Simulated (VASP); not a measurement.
# LaSb: electron bands

LaSb (space group Fm3̄m, No. 225), a = 6.402 Å. The plot shows bands computed with LDA in VASP (10 × 10 × 10 k-points). Zero is the Fermi level.

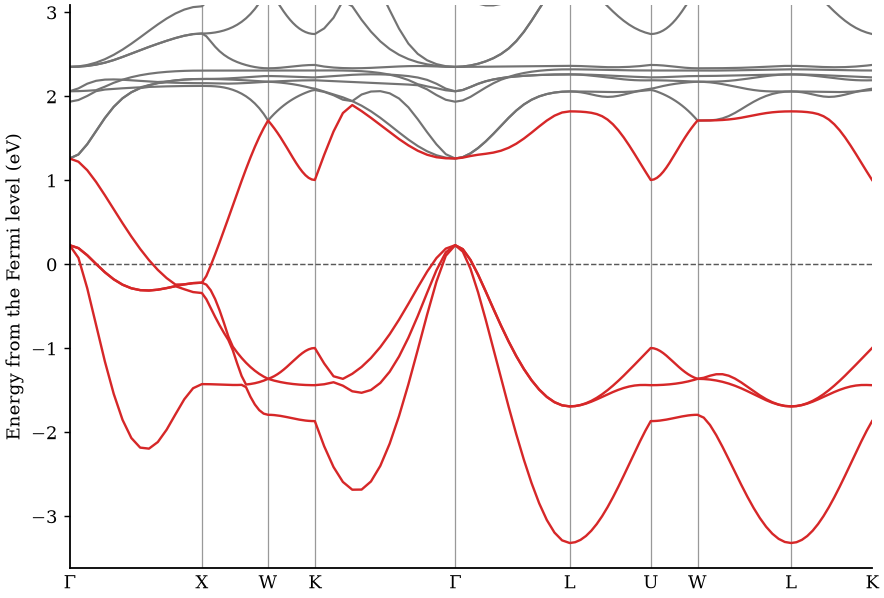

Four bands cross the Fermi level on these lines, so there is no gap. The lowest of them runs from −3.32 eV at L to 0.23 eV at Γ. Another, higher up, runs from −1.69 eV at L to 0.23 eV at Γ. The run leaves out spin–orbit coupling, which for Sb splits and shifts bands noticeably.

Cost of the run (VASP, SCF and bands, LDA, LaSb, 2 atoms, k-mesh 10×10×10, cutoff 400 eV): 34 s of wall time on 2 MPI ranks of Intel Xeon 6975P-C (Granite Rapids), shared host.
